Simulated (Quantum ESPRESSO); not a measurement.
# Infrared and Raman spectrum of AlN from first principles

AlN, hexagonal, space group P6₃mc (No. 186); a = 3.082 Å and c = 4.933 Å. Zone-centre modes computed with LDA in Quantum ESPRESSO (a plane-wave cutoff of 1143 eV and 9 × 9 × 6 k-points), at the computed lattice constants. Each line is drawn with a width of 6 cm⁻¹, chosen for the plot; the lines are those of transverse modes, and the longitudinal ones of polar modes lie higher.

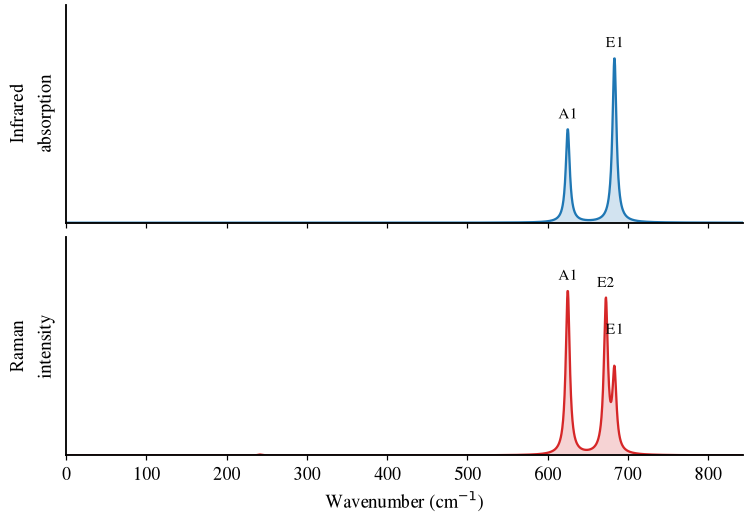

## Questions

1. At which wavenumber is the strongest infrared line?
2. How many lines does the infrared spectrum show, counting those above 3 % of the strongest?
3. Is there a mode that shows in both spectra, and what does that say about the crystal?

## Answers

1. 683.4 cm⁻¹.
2. Two, although there are 9 optical modes at the zone centre.
3. Yes, at 625 and 683 cm⁻¹, so the crystal has no centre of inversion.

Wall times in the study that this comes from, which may hold more runs than are used here (LDA, AlN, 4 atoms, k-mesh 9×9×6, cutoff 84 Ry), on shared hosts:

| program | run | hardware | wall time |
| --- | --- | --- | --- |
| Quantum ESPRESSO's pw.x | SCF | 8 MPI ranks of Intel Xeon at 2.70GHz | 14 s |
| Quantum ESPRESSO's ph.x | phonons by linear response | 8 MPI ranks of Intel Xeon at 2.70GHz | 6.2 min |
| Quantum ESPRESSO's dynmat.x | zone-centre modes, IR and Raman | 1 thread of Intel Xeon at 2.70GHz | 0.67 s |

Each time is that of one step. Some steps read the files of earlier runs, which need not all be listed here.

[This study's Quantum ESPRESSO runs used a patched development version (8.0dev).]
